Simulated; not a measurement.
Single-point calculation, with input and output: C$_{2}$H$_{7}$NSn

- system: C$_{2}$H$_{7}$NSn
- method: RHF-CCSD(T), frozen core/def2-TZVPP

The geometry comes from this level: PBE0-D4/def2-TZVP.

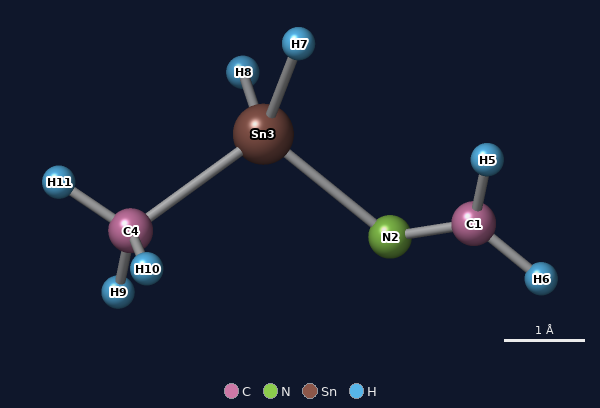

Figure 1. The input geometry (ball-and-stick view, seen at a tilt; atoms are numbered from 1 in the order of the input). Sticks mark near contacts. Bond lengths as drawn: C–H 1.09 to 1.10 Å, C–N 1.26 Å, C–Sn 2.13 Å, H–Sn 1.71 to 1.72 Å and N–Sn 2.06 Å.

## Input file
```yaml
crystal:
  periodic: [false, false, false]
  atoms:
    - {symbol: C, position_ang: [0.064538, 2.206741, 0.871482]}
    - {symbol: N, position_ang: [-0.608474, 1.146434, 0.812918]}
    - {symbol: Sn, position_ang: [0.350351, -0.644007, 0.472846]}
    - {symbol: C, position_ang: [-0.520954, -1.464572, -1.290740]}
    - {symbol: H, position_ang: [1.161322, 2.280403, 0.766265]}
    - {symbol: H, position_ang: [-0.444292, 3.166636, 1.041352]}
    - {symbol: H, position_ang: [2.028864, -0.312946, 0.291854]}
    - {symbol: H, position_ang: [0.061637, -1.623962, 1.841884]}
    - {symbol: H, position_ang: [-1.599346, -1.544481, -1.154316]}
    - {symbol: H, position_ang: [-0.316476, -0.812833, -2.139937]}
    - {symbol: H, position_ang: [-0.111769, -2.454511, -1.493008]}
basis:
  gaussian: {orbitals: def2-TZVPP}
correlation: {method: ccsd_t}
```

Command:
```bash
dft run in.yaml --threads 4 --pin off --events-out ev --progress --plain --max-ram 10444MiB
```

## Output
```
Functional definition: HF
  name "HF"
  cite "Fock, Z. Phys. 61, 126 (1930) doi:10.1007/BF01340294"
  parent pbe
  exchange = exact_x
  correlation = 0
1566 factors; integrals over basis functions are off by at most 1.2e-3 eV
mean field evaluation 1: about -9455.1399 eV, gradient 4.0e1 eV
mean field evaluation 2: about -9455.3420 eV, gradient 4.0e1 eV
mean field evaluation 4: about -9459.1727 eV, gradient 5.0e0 eV
mean field evaluation 8: about -9459.2532 eV, gradient 3.1e-1 eV
mean field evaluation 16: about -9459.2542 eV, gradient 1.9e-6 eV
mean field -9459.25416025 eV, -347.6211786764 hartree, gradient 1.9e-6 eV, S^2 0.000000; 0 other end points of the search recorded, 0 dependent functions left out
7 core orbitals not correlated: weight in the atoms' cores, before any rotation towards them, 1.000 or more for the frozen orbitals, at most 0.000 for the correlated occupied ones
reference -9459.25416025 eV, -347.6211786764 hartree; 17, 17 occupied and 217, 217 virtual orbitals, 1566 factors
second order -23.90672363 eV of doubles, -0.00000000 eV of singles
cycle   1  -23.91860867 eV  change   -1.2e-2 eV  update   1.1e-1
cycle   2  -24.58479207 eV  change   -6.7e-1 eV  update   3.4e-2
cycle   3  -24.70655559 eV  change   -1.2e-1 eV  update   1.7e-2
cycle   4  -24.69641750 eV  change    1.0e-2 eV  update   4.6e-3
cycle   5  -24.69639437 eV  change    2.3e-5 eV  update   2.2e-3
cycle   6  -24.69695808 eV  change   -5.6e-4 eV  update   6.4e-4
cycle   7  -24.69683135 eV  change    1.3e-4 eV  update   3.0e-4
cycle   8  -24.69684620 eV  change   -1.5e-5 eV  update   1.1e-4
cycle   9  -24.69686648 eV  change   -2.0e-5 eV  update   4.5e-5
cycle  10  -24.69684874 eV  change    1.8e-5 eV  update   1.6e-5
```

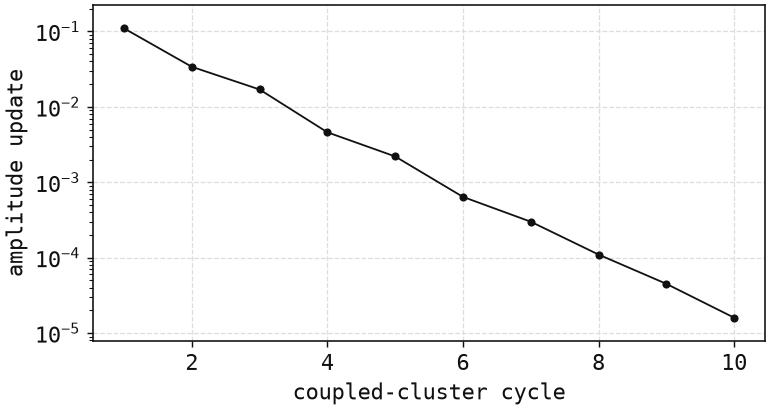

Figure 2. Convergence of the coupled-cluster equations: amplitude update against the coupled-cluster cycle. The residual falls at every step.

```
perturbative correction -0.95451696 eV, -0.0350778514 hartree
Total energy: -9484.90552595 eV, -348.5638489789 hartree
```

## Summary

```json
{"quantity": "outcome", "value": "converged"}
{"quantity": "total energy", "value": "−9484.9055 eV"}
{"quantity": "mean-field energy", "value": "−9459.2542 eV"}
{"quantity": "CCSD correlation", "value": "−24.6968 eV"}
{"quantity": "(T) correction", "value": "−0.9545 eV"}
{"quantity": "T1 diagnostic", "value": "0.013"}
{"quantity": "SCF solution under orbital rotations", "value": "stable"}
{"quantity": "hardware", "value": "4 threads of Arm Neoverse V2, 23 GiB of memory available, shared host"}
{"quantity": "wall time", "value": "2.7 min (CPU time 11 min)"}
{"quantity": "peak memory", "value": "5.2 GiB"}
```
